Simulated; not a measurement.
# The hydrogen on a lattice site H_O in AlPO4 (P3_121) at charge 0

How does the lattice of AlPO4 (P3_121) respond to H_O at charge 0, and which states lie at the filling edge? The model is a cell of 72 host atoms with 1 O taken out and 1 H put in.

Calculated with an electronic-structure code; plane-wave PAW DFT, PBEsol; relaxation and single points of a defect supercell.

## (1) The starting structure

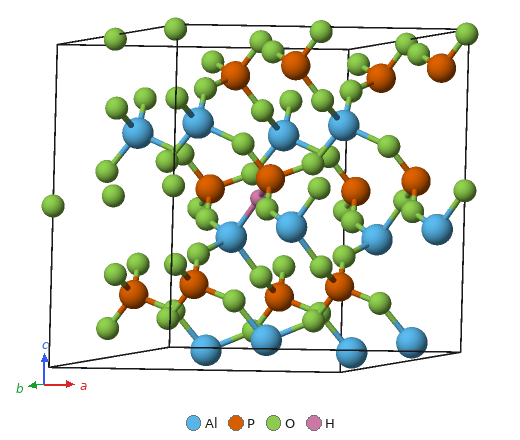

The starting structure, seen slightly off an axis (aluminium blue, phosphorus orange, oxygen green, hydrogen pink). Bonds to atoms that aren't drawn are left out. Some periodic images of atoms are drawn too.

The cell holds 72 atoms: 12 Al, 12 P, 47 O and 1 H. Its edges and angles: a = 9.958 Å, b = 9.958 Å, c = 11.022 Å, α = 90.0°, β = 90.0°, γ = 120.0°. It derives from AlPO4 (space group P3_121). Nearest the centre at fractional (0.293, 0.421, 0.450): H8 at 0.00 Å, P6 at 1.54 Å, Al19 at 1.75 Å, O10 at 2.48 Å, O13 at 2.50 Å, O18 at 2.53 Å, O31 at 2.81 Å, O16 at 2.85 Å.

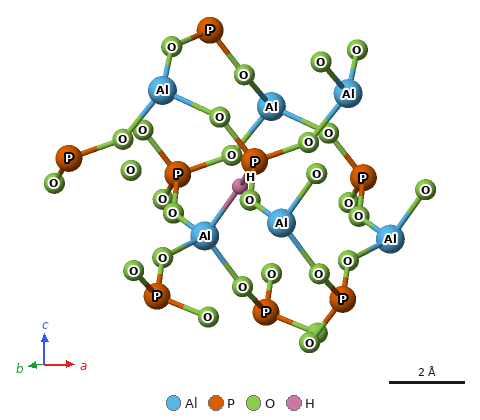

The atoms within 5 Å of the centre. Bonds to atoms that aren't drawn are left out.

Screening for the image-charge correction: ε∞ = (2.41, 2.41, 2.45), ε0 = 4.71, from a response run on this crystal (DFPT, PBEsol) at that run's own cell.

The cell's shortest repeat is 10.0 Å.

The total moment is held at 1 μB.

## (2) Relaxing the atoms, PBEsol

Each atom starts 0.05 Å or so off its site in a random direction. Forces are taken at one point at (¼, ¼, ¼). The electron count is odd, so at least one spin is unpaired; this run locks the moment at 1 μB.

Input file q0_M1.relax/input.yaml:

```yaml
crystal:
  lattice:
    - [9.957685, 6.0e-08, 0.0]
    - [-4.97884255, 8.62360814, 0.0]
    - [0.0, 0.0, 11.02217119]
  atoms:
    - { symbol: Al, position: [0.23358586, 0.0, 0.33333333] }
    - { symbol: Al, position: [0.0, 0.23358586, 0.66666667] }
    - { symbol: Al, position: [0.26641414, 0.26641414, 0.0] }
    - { symbol: P, position: [0.23366027, 0.0, 0.83333333] }
    - { symbol: P, position: [0.0, 0.23366027, 0.16666667] }
    - { symbol: P, position: [0.26633973, 0.26633973, 0.5] }
    - { symbol: O, position: [0.12864731, 0.20722959, 0.11620082] }
    - { symbol: H, position: [0.29277041, 0.42141772, 0.44953416] }
    - { symbol: O, position: [0.07858228, 0.37135269, 0.78286749] }
    - { symbol: O, position: [0.42141772, 0.29277041, 0.55046584] }
    - { symbol: O, position: [0.37135269, 0.07858228, 0.21713251] }
    - { symbol: O, position: [0.20722959, 0.12864731, 0.88379918] }
    - { symbol: O, position: [0.20768201, 0.14553231, 0.3975139] }
    - { symbol: O, position: [0.35446769, 0.0621497, 0.73084723] }
    - { symbol: O, position: [0.4378503, 0.29231799, 0.06418056] }
    - { symbol: O, position: [0.0621497, 0.35446769, 0.26915277] }
    - { symbol: O, position: [0.29231799, 0.4378503, 0.93581944] }
    - { symbol: O, position: [0.14553231, 0.20768201, 0.6024861] }
    - { symbol: Al, position: [0.23358586, 0.5, 0.33333333] }
    - { symbol: Al, position: [0.0, 0.73358586, 0.66666667] }
    - { symbol: Al, position: [0.26641414, 0.76641414, 0.0] }
    - { symbol: P, position: [0.23366027, 0.5, 0.83333333] }
    - { symbol: P, position: [0.0, 0.73366027, 0.16666667] }
    - { symbol: P, position: [0.26633973, 0.76633973, 0.5] }
    - { symbol: O, position: [0.12864731, 0.70722959, 0.11620082] }
    - { symbol: O, position: [0.29277041, 0.92141772, 0.44953416] }
    - { symbol: O, position: [0.07858228, 0.87135269, 0.78286749] }
    - { symbol: O, position: [0.42141772, 0.79277041, 0.55046584] }
    - { symbol: O, position: [0.37135269, 0.57858228, 0.21713251] }
    - { symbol: O, position: [0.20722959, 0.62864731, 0.88379918] }
    - { symbol: O, position: [0.20768201, 0.64553231, 0.3975139] }
    - { symbol: O, position: [0.35446769, 0.5621497, 0.73084723] }
    - { symbol: O, position: [0.4378503, 0.79231799, 0.06418056] }
    - { symbol: O, position: [0.0621497, 0.85446769, 0.26915277] }
    - { symbol: O, position: [0.29231799, 0.9378503, 0.93581944] }
    - { symbol: O, position: [0.14553231, 0.70768201, 0.6024861] }
    - { symbol: Al, position: [0.73358586, 0.0, 0.33333333] }
    - { symbol: Al, position: [0.5, 0.23358586, 0.66666667] }
    - { symbol: Al, position: [0.76641414, 0.26641414, 0.0] }
    - { symbol: P, position: [0.73366027, 0.0, 0.83333333] }
    - { symbol: P, position: [0.5, 0.23366027, 0.16666667] }
    - { symbol: P, position: [0.76633973, 0.26633973, 0.5] }
    - { symbol: O, position: [0.62864731, 0.20722959, 0.11620082] }
    - { symbol: O, position: [0.79277041, 0.42141772, 0.44953416] }
    - { symbol: O, position: [0.57858228, 0.37135269, 0.78286749] }
    - { symbol: O, position: [0.92141772, 0.29277041, 0.55046584] }
    - { symbol: O, position: [0.87135269, 0.07858228, 0.21713251] }
    - { symbol: O, position: [0.70722959, 0.12864731, 0.88379918] }
    - { symbol: O, position: [0.70768201, 0.14553231, 0.3975139] }
    - { symbol: O, position: [0.85446769, 0.0621497, 0.73084723] }
    - { symbol: O, position: [0.9378503, 0.29231799, 0.06418056] }
    - { symbol: O, position: [0.5621497, 0.35446769, 0.26915277] }
    - { symbol: O, position: [0.79231799, 0.4378503, 0.93581944] }
    - { symbol: O, position: [0.64553231, 0.20768201, 0.6024861] }
    - { symbol: Al, position: [0.73358586, 0.5, 0.33333333] }
    - { symbol: Al, position: [0.5, 0.73358586, 0.66666667] }
    - { symbol: Al, position: [0.76641414, 0.76641414, 0.0] }
    - { symbol: P, position: [0.73366027, 0.5, 0.83333333] }
    - { symbol: P, position: [0.5, 0.73366027, 0.16666667] }
    - { symbol: P, position: [0.76633973, 0.76633973, 0.5] }
    - { symbol: O, position: [0.62864731, 0.70722959, 0.11620082] }
    - { symbol: O, position: [0.79277041, 0.92141772, 0.44953416] }
    - { symbol: O, position: [0.57858228, 0.87135269, 0.78286749] }
    - { symbol: O, position: [0.92141772, 0.79277041, 0.55046584] }
    - { symbol: O, position: [0.87135269, 0.57858228, 0.21713251] }
    - { symbol: O, position: [0.70722959, 0.62864731, 0.88379918] }
    - { symbol: O, position: [0.70768201, 0.64553231, 0.3975139] }
    - { symbol: O, position: [0.85446769, 0.5621497, 0.73084723] }
    - { symbol: O, position: [0.9378503, 0.79231799, 0.06418056] }
    - { symbol: O, position: [0.5621497, 0.85446769, 0.26915277] }
    - { symbol: O, position: [0.79231799, 0.9378503, 0.93581944] }
    - { symbol: O, position: [0.64553231, 0.70768201, 0.6024861] }
  host:
    repeats: [2, 2, 1]
    atoms:
      - { symbol: Al, position: [0.46717172, 0.0, 0.33333333] }
      - { symbol: Al, position: [0.0, 0.46717172, 0.66666667] }
      # ... 16 more atoms of the perfect host
basis:
  ecutwfc: 420
  xc_grid: 2
hamiltonian:
  xc: pbesol
kpoints:
  mp_grid: { grid: [1, 1, 1], shift: [0.25, 0.25, 0.25] }
magnetization:
  spin_polarized: true
  initial_magnetization: 1
  spin_locking: { lock_magnetization: hard }
scf:
  occupations: { method: fixed }
  max_iter: 80
output:
  forces: true
  charged_corrections:
    epsilon: [2.41, 2.41, 2.45]
    static_epsilon: 4.71
    defect_position: [0.29277, 0.421418, 0.449534]
relax:
  f_tol: 0.02
  max_steps: 80
  random_displacement: { amplitude: 0.05, seed: 3589 }
checkpoint:
  write: "../q0_M1.relax.run"
  compress: false
  write_wavefunctions: true
  write_every: 100000
```

Launch:

```sh
> dft run input.yaml --threads 4 --pin off --max-ram 7536MiB --backend cpu --events-out ev --progress --plain --runs-dir out
```

Numbers of over 12 decimals in the logs are rounded to 6 here.

The program printed:

```text
[... repeated set-up lines and file paths are left out, and long positions are rounded to six places ...]
Engine: dft, x86_64-unknown-linux-gnu
Pseudopotentials: kind: paw
Pseudopotential: Al, paw, valence charge 3, recommended cutoff 420 eV (normal), Al.paw
Pseudopotential: P, paw, valence charge 5, recommended cutoff 420 eV (normal), P.paw
Pseudopotential: O, paw, valence charge 6, recommended cutoff 420 eV (normal), O.paw
Pseudopotential: H, paw, valence charge 1, recommended cutoff 420 eV (normal), H.paw
Functional definition: PBEsol
  exchange = pbesol_x
  correlation = pbesol_c
Crystal: 72 atoms, lattice volume = 946.487 Å³
Basis set: ecut = 420 eV, 18493 PW (Γ), exchange–correlation on 144×144×150 points (8 copies of the dense FFT grid, shifted against one another)
Bands: 262, of which v1, the nominal top of the filled ones, is band 190 counted from 1 (189 counted from 0)
Symmetry: 1 space group operations
k-points: 1
Non-local potential: Al, projectors of the file, l = 0: 2, l = 1: 2, l = 2: 1
Non-local potential: P, projectors of the file, l = 0: 2, l = 1: 2, l = 2: 2
Non-local potential: O, projectors of the file, l = 0: 2, l = 1: 2, l = 2: 1
Non-local potential: H, projectors of the file, l = 0: 2, l = 1: 1
PAW form: soft (Blöchl's): semilocal exchange-correlation on the pseudo side does not see the compensation charge
PAW frozen core: Al, regenerated for the run's functional, and the local potential with it (the file was generated under x = pbe(κ = 0.804, μ = 0.219515), c = pbe(β = 0.066725))
PAW frozen core: P, regenerated for the run's functional, and the local potential with it (the file was generated under x = pbe(κ = 0.804, μ = 0.219515), c = pbe(β = 0.066725))
PAW frozen core: O, regenerated for the run's functional, and the local potential with it (the file was generated under x = pbe(κ = 0.804, μ = 0.219515), c = pbe(β = 0.066725))
PAW one-centre angular grid: Al, 110 points (default); XC on 64 Gauss nodes
PAW one-centre angular grid: P, 110 points (default); XC on 64 Gauss nodes
PAW one-centre angular grid: O, 110 points (default); XC on 64 Gauss nodes
PAW one-centre angular grid: H, 110 points (default); XC on 64 Gauss nodes
Initial density: superposition of atomic densities (chi_scale 0.1, normalization cell, long waves kept (reshape's long-wave potential 0.25 eV rms))
Starting moments: Σ|m| = 1 μB on 72 of 72 sites
Initial wavefunctions: pseudopotential atomic-orbital guess
Functional: x = pbesol(κ = 0.804, μ = 0.123457), c = pbesol(β = 0.046)
SCF iter   1: F=—  HF=-41648.453148 eV  |F-HF|=—  |Δ(HF+E_count)|=         —  Δρ=5.93e-2 (↑5.87e-2 ↓5.93e-2)  dr2=1.19e2  dr2_m=1.63e-1  M=1.000 μB ∫|m|=1.045 μB  β_m=0.30  ethr=3.10e-3  ⟨swp⟩=6.0  Hψ=1812  notcnv=0  defer=138
preconditioner: auto → Resta (q_TF=auto, 2.342 Å⁻¹)  ε∞=3.1  [insulator: Δε(μ)=2.443 eV  Ē_g=13.930 eV  n_scr=212 (ndim 8)  ℏωp=20.4 eV  f_vac=0.011  ε∞_Penn≈3.1]
spin=Collinear: Resta preconditioning applied to the charge; magnetization (m = ρ↑ − ρ↓) channel mixes plain (no charge-response kernel on spin).
SCF iter   2: F=—  HF=-41620.052627 eV  |F-HF|=—  |Δ(HF+E_count)|=    2.84e1  Δρ=2.82e-2 (↑2.80e-2 ↓2.82e-2)  dr2=2.66e1  dr2_m=8.17e-2  M=1.000 μB ∫|m|=1.032 μB  β_m=0.42  ethr=3.10e-3  ⟨swp⟩=3.0  Hψ=938  notcnv=0  defer=139
SCF iter   3: F=—  HF=-41613.587981 eV  |F-HF|=—  |Δ(HF+E_count)|=    6.46e0  Δρ=1.22e-2 (↑1.22e-2 ↓1.21e-2)  dr2=2.80e0  dr2_m=1.40e-2  M=1.000 μB ∫|m|=1.067 μB  β_m=0.68  ethr=3.10e-3  ⟨swp⟩=3.0  Hψ=810  notcnv=0  defer=141
SCF iter   4: F=—  HF=-41613.407120 eV  |F-HF|=—  |Δ(HF+E_count)|=   1.81e-1  Δρ=1.39e-3 (↑1.39e-3 ↓1.33e-3)  dr2=6.60e-2  dr2_m=2.60e-4  M=1.000 μB ∫|m|=1.060 μB  β_m=0.73  ethr=7.40e-4  ⟨swp⟩=3.5  Hψ=674  notcnv=0  defer=141
SCF iter   5: F=—  HF=-41613.457322 eV  |F-HF|=—  |Δ(HF+E_count)|=   5.02e-2  Δρ=7.45e-4 (↑7.45e-4 ↓7.42e-4)  dr2=1.64e-2  dr2_m=7.52e-5  M=1.000 μB ∫|m|=1.044 μB  β_m=0.74  ethr=1.74e-5  ⟨swp⟩=3.5  Hψ=866  notcnv=0  defer=141
SCF iter   6: F=—  HF=-41613.469349 eV  |F-HF|=—  |Δ(HF+E_count)|=   1.20e-2  Δρ=3.11e-4 (↑3.11e-4 ↓3.02e-4)  dr2=2.72e-3  dr2_m=4.97e-6  M=1.000 μB ∫|m|=1.040 μB  β_m=0.77  ethr=4.33e-6  ⟨swp⟩=3.0  Hψ=794  notcnv=0  defer=141
SCF iter   7: F=—  HF=-41613.470485 eV  |F-HF|=—  |Δ(HF+E_count)|=   1.14e-3  Δρ=8.34e-5 (↑8.34e-5 ↓8.20e-5)  dr2=2.51e-4  dr2_m=3.33e-7  M=1.000 μB ∫|m|=1.039 μB  β_m=0.78  ethr=7.17e-7  ⟨swp⟩=3.0  Hψ=890  notcnv=0  defer=141
SCF iter   8: F=—  HF=-41613.470742 eV  |F-HF|=—  |Δ(HF+E_count)|=   2.57e-4  Δρ=4.94e-5 (↑4.94e-5 ↓4.88e-5)  dr2=7.19e-5  dr2_m=1.27e-7  M=1.000 μB ∫|m|=1.039 μB  β_m=0.73  ethr=6.62e-8  ⟨swp⟩=3.0  Hψ=811  notcnv=0  defer=141
SCF iter   9: F=-41613.470780 eV  HF=-41613.470774 eV  |F-HF|=5.88e-6  |Δ(HF+E_count)|=   3.17e-5  Δρ=8.87e-6 (↑8.82e-6 ↓8.87e-6)  dr2=3.34e-6  dr2_m=8.77e-9  M=1.000 μB ∫|m|=1.039 μB  ethr=2.64e-9  ⟨swp⟩=3.5  Hψ=1834  notcnv=0
SCF 1 converged in 9 iterations: F = -41613.470780 eV  dr2 = 3.34e-6
  greatest PAW one-centre occupation: 0.872 electrons in one spin orbital (limit 2), on the O atom at site 9 (counted from 0), in its partial waves of l = 0
relax step   1: F+E_penalty+E_count = -41613.47077956 eV  Δ(F+E_penalty+E_count) = +0.000e0 eV  max|allowed force component| = 5.942e0 eV/Å  Δτ_max = 0.0000 Å  (9 SCF iters, dr2 threshold 1.00e-5 eV, accepted)
[... the SCF cycles and remarks between the steps are left out from here to the last step ...]
relax step   2: F+E_penalty+E_count = -41615.47641091 eV  Δ(F+E_penalty+E_count) = -2.006e0 eV  max|allowed force component| = 3.516e0 eV/Å  Δτ_max = 0.1172 Å  (6 SCF iters, dr2 threshold 1.00e-4 eV, accepted)
relax step   3: F+E_penalty+E_count = -41616.66437935 eV  Δ(F+E_penalty+E_count) = -1.188e0 eV  max|allowed force component| = 4.581e-1 eV/Å  Δτ_max = 0.1307 Å  (7 SCF iters, dr2 threshold 1.00e-4 eV, accepted)
relax step   4: F+E_penalty+E_count = -41616.71466780 eV  Δ(F+E_penalty+E_count) = -5.029e-2 eV  max|allowed force component| = 6.605e-1 eV/Å  Δτ_max = 0.1601 Å  (7 SCF iters, dr2 threshold 1.31e-5 eV, accepted)
relax step   5: F+E_penalty+E_count = -41616.75923975 eV  Δ(F+E_penalty+E_count) = -4.457e-2 eV  max|allowed force component| = 3.305e-1 eV/Å  Δτ_max = 0.2000 Å  (7 SCF iters, dr2 threshold 2.73e-5 eV, accepted)
relax step   6: F+E_penalty+E_count = -41616.76802200 eV  Δ(F+E_penalty+E_count) = -8.782e-3 eV  max|allowed force component| = 1.707e-1 eV/Å  Δτ_max = 0.0451 Å  (5 SCF iters, dr2 threshold 2.73e-5 eV, accepted)
relax step   7: F+E_penalty+E_count = -41616.77254230 eV  Δ(F+E_penalty+E_count) = -4.520e-3 eV  max|allowed force component| = 3.405e-2 eV/Å  Δτ_max = 0.0186 Å  (5 SCF iters, dr2 threshold 7.29e-6 eV, accepted)
relax step   8: F+E_penalty+E_count = -41616.77306259 eV  Δ(F+E_penalty+E_count) = -5.203e-4 eV  max|allowed force component| = 3.296e-2 eV/Å  Δτ_max = 0.0110 Å  (6 SCF iters, accepted)
relax step   9: F+E_penalty+E_count = -41616.77429410 eV  Δ(F+E_penalty+E_count) = -1.232e-3 eV  max|allowed force component| = 3.989e-2 eV/Å  Δτ_max = 0.0351 Å  (7 SCF iters, accepted)
relax step  10: F+E_penalty+E_count = -41616.77459618 eV  Δ(F+E_penalty+E_count) = -3.021e-4 eV  max|allowed force component| = 4.499e-2 eV/Å  Δτ_max = 0.0676 Å  (6 SCF iters, dr2 threshold 1.49e-6 eV, accepted)
relax step  11: F+E_penalty+E_count = -41616.77537438 eV  Δ(F+E_penalty+E_count) = -7.782e-4 eV  max|allowed force component| = 3.637e-2 eV/Å  Δτ_max = 0.0282 Å  (6 SCF iters, dr2 threshold 2.02e-6 eV, accepted)
relax step  12: F+E_penalty+E_count = -41616.77555818 eV  Δ(F+E_penalty+E_count) = -1.838e-4 eV  max|allowed force component| = 1.284e-2 eV/Å  Δτ_max = 0.0111 Å  (5 SCF iters, dr2 threshold 8.65e-7 eV, accepted)
iter 1 solved again at ethr=1.71e-11 eV; its pass at ethr=3.10e-3 eV (dr2=6.49e-8 eV) is discarded
SCF iter   1: F=—  HF=-41616.775558 eV  |F-HF|=—  |Δ(HF+E_count)|=         —  Δρ=1.30e-6 (↑1.30e-6 ↓1.22e-6)  dr2=6.46e-8  dr2_m=1.45e-9  M=1.000 μB ∫|m|=1.041 μB  β_m=0.30  ethr=1.71e-11  ⟨swp⟩=1.0  Hψ=1194  notcnv=0  defer=141
iter 2 did not close the SCF: its close was put off for a magnetic moment that had not settled (scf_convergence_deferred on its scf_iter line)
SCF iter   2: F=-41616.775558 eV  HF=-41616.775558 eV  |F-HF|=2.89e-8  |Δ(HF+E_count)|=   1.41e-8  Δρ=8.63e-7 (↑8.63e-7 ↓7.97e-7)  dr2=3.43e-8  dr2_m=8.62e-10  M=1.000 μB ∫|m|=1.041 μB  β_m=0.60  ethr=1.71e-11  ⟨swp⟩=3.5  Hψ=1070  notcnv=0
SCF iter   3: F=-41616.775558 eV  HF=-41616.775558 eV  |F-HF|=4.60e-9  |Δ(HF+E_count)|=   3.11e-8  Δρ=3.75e-7 (↑3.75e-7 ↓3.70e-7)  dr2=6.90e-9  dr2_m=8.38e-11  M=1.000 μB ∫|m|=1.041 μB  ethr=9.06e-12  ⟨swp⟩=2.0  Hψ=1161  notcnv=0
SCF 13 converged in 3 iterations: F = -41616.775558 eV  dr2 = 6.90e-9
relax step  13: F+E_penalty+E_count = -41616.77555820 eV  Δ(F+E_penalty+E_count) = -1.871e-8 eV  max|allowed force component| = 1.285e-2 eV/Å  Δτ_max = 0.0000 Å  (3 SCF iters, accepted)
NSCF: frozen V_eff on 1 k-points
the band table was solved once a step of the walk had ended and its energy, with any forces and stress, was formed, with the checks that follow a solve (2848 applications of the Hamiltonian). They found nothing against the state; [...]
SCF converged after 3 iterations
Magnetization: 1.0000 μB (190.0000 up, 189.0000 down)
Absolute magnetization: 1.0461 μB (∫|ρ↑−ρ↓|, with the PAW one-centre terms)
Spin contamination: 0.0021 ħ² per cell (⟨S²⟩ above its minimum at these occupations)
Per-site moments (μB) at R_I (Å): [(0.00142324, 0.720288), (0.00012967, 0.717746), (-4.339585119189684e-8, 0.720017), [... 69 left out ...]
Free energy (F): -41616.775558 eV
Harris-Foulkes:  -41616.775558 eV  (|F-HF|=4.60e-9)
Internal energy: -41616.775558 eV  (E = F + TS)
E sigma→0 (E₀):  -41616.775558 eV
Fermi energy:    5.578490 (↑ 5.578490, ↓ 1.917345) eV
--- Per-component energies (eV) ---
  E_band       = -1861.074672
  E_kinetic    = 9604.770421
  E_local      = -24743.406041  (includes V_loc(G=0)·N_el)
  E_nonlocal   = 2766.017909
  E_hartree    = 8947.631886
  E_xc         = -4667.685394
  E_vxc        = -5520.562882  (∫ρ·V_xc dr)
  E_paw        = -19308.735111  (= ΣΔE_a)
  E_vpaw       = -1863.273880  (= ΣTr[D̂ρ^β])
  E_aug_tail   = 0.117668  (compensation charges beyond the density's cutoff)
  E_ewald      = -14217.928249
  E_core_change = 2.441353  (= ΣΔE_core)
  E_smearing   = -0.000000  (= −TS)
  E_closure    = 0.000000  (closes the sum)
  Σ components = -41616.775558   (vs F -41616.775558, Δ=0.00e0)
--- Forces (eV/Å), atoms counted from 1 ---
  atom   1  Al    -0.00609756     0.00901794     0.00499994
  atom   2  Al     0.00336041     0.00159932    -0.00437092
  [... 3 atoms left out ...]
  atom   6  P      0.00050368     0.00105847     0.00344438
  [... 1 atom left out ...]
  atom   8  H     -0.00027994     0.01038284     0.00064872
  [... 1 atom left out ...]
  atom  10  O      0.01154291    -0.00399765     0.00106528
  [... 2 atoms left out ...]
  atom  13  O      0.00206118    -0.00707382    -0.01003625
  [... 2 atoms left out ...]
  atom  16  O     -0.00313744     0.00051138    -0.00189162
  [... 1 atom left out ...]
  atom  18  O     -0.00339710    -0.00857384     0.00962640
  atom  19  Al    -0.00177060    -0.00092195    -0.00642807
  [... 9 atoms left out ...]
  atom  29  O     -0.00095041    -0.00201319     0.00852414
  [... 1 atom left out ...]
  atom  31  O      0.00795582    -0.00874586    -0.00317191
  atom  32  O     -0.00048763     0.00462000     0.00149028
  [... 40 atoms left out ...]
  max |Σ_I F_I| component: 6.24e-5 eV/Å
--- Band table (eV) ---
  k-point 0 ↑: bands = ["-18.1524", "-18.0944", "-18.0772", "-18.0569", [... 254 left out ...] "13.3615", "13.3912", "13.4286", "13.4826"]
  k-point 0 ↓: bands = ["-18.1501", "-18.0918", "-18.0751", "-18.0543", [... 254 left out ...] "13.3813", "13.4221", "13.4595", "13.4993"]
--- Relaxed structure (13 steps of the walk, 13 accepted, 0 SCFs on fresh bases) ---
  F+E_penalty+E_count = -41616.77555820 eV   max|allowed force component| = 1.285e-2 eV/Å
  atoms:
    - { symbol: Al, position: [0.233265, 0.004220, 0.334154] }
    - { symbol: Al, position: [-0.000167, 0.228252, 0.669085] }
    [... 3 atoms left out ...]
    - { symbol: P, position: [0.266186, 0.260972, 0.509002] }
    [... 1 atom left out ...]
    - { symbol: H, position: [0.285018, 0.425291, 0.437647] }
    [... 1 atom left out ...]
    - { symbol: O, position: [0.422384, 0.277627, 0.551601] }
    [... 2 atoms left out ...]
    - { symbol: O, position: [0.204024, 0.147527, 0.399472] }
    [... 2 atoms left out ...]
    - { symbol: O, position: [0.058973, 0.360565, 0.264230] }
    [... 1 atom left out ...]
    - { symbol: O, position: [0.143058, 0.192108, 0.612675] }
    - { symbol: Al, position: [0.231182, 0.513410, 0.324087] }
    [... 9 atoms left out ...]
    - { symbol: O, position: [0.364541, 0.586928, 0.203926] }
    [... 1 atom left out ...]
    - { symbol: O, position: [0.201074, 0.656116, 0.391377] }
    - { symbol: O, position: [0.348359, 0.560360, 0.725404] }
    [... 40 atoms left out ...]
```

It took 2.8 min on 4 threads of Intel Xeon Platinum 8223CL at 3.00GHz (Skylake/Cascade Lake), shared host; peak memory 2.8 GiB; 10 min of CPU time.

(Continued in part 2 of 2.)

[Logs are printed without paths, hosts, clocks, repeated set-up lines and the standing remarks that a program may print on its own settings, such as how far it seeks lower states.]

[Hosts, paths, dates, database ids (printed as entryN), source tags and the programs' standing remarks are cut or masked in the printed files.]

[A defect's name tells the site on which it was built; relaxed atoms can leave that site.]

[For some hosts the program warned that the k-mesh of the response run may be too coarse for force constants and the static dielectric constant; such warnings are not shown here.]
